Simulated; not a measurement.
# GdTiSi: density of states by spin

GdTiSi (space group P4/nmm, No. 129); a = 4.046 Å and c = 7.640 Å. Computed with LDA (a plane-wave cutoff of 420 eV and 8 × 8 × 6 k-points); the density of states was taken on 14 × 14 × 8 k-points. Moments: Gd 7.1 μB and Ti −0.3 μB, where a minus sign marks those against the net moment. Other orders can lie lower.

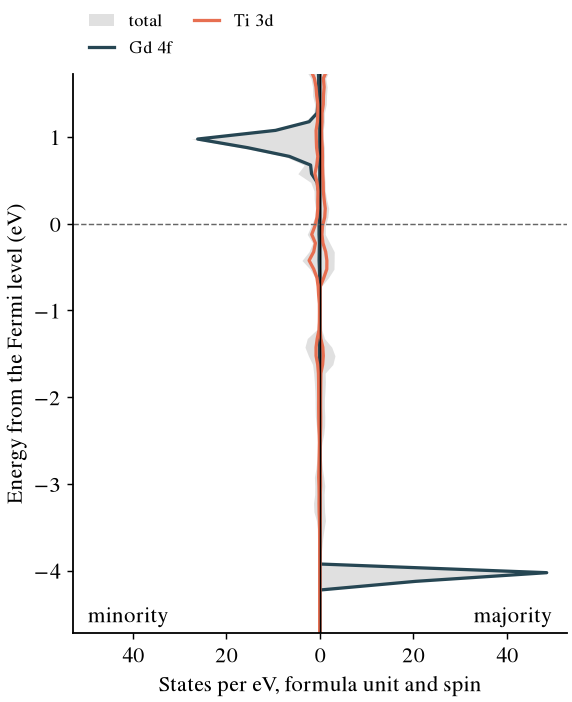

The net spin moment, the surplus of filled majority states, is 7.05 μB per formula unit. At the Fermi level the two spins have 1.3 (majority) and 1.7 (minority) states per eV and formula unit. Without a U, LDA puts filled 4f states too high and empty ones too low, by several eV in all.

Measured cost: 48 s on 4 threads of Arm Neoverse V2, shared host (SCF, bands and DOS, LDA, spin-polarised, GdTiSi, 6 atoms, k-mesh 8×8×6, cutoff 420 eV, dense mesh 14×14×8).
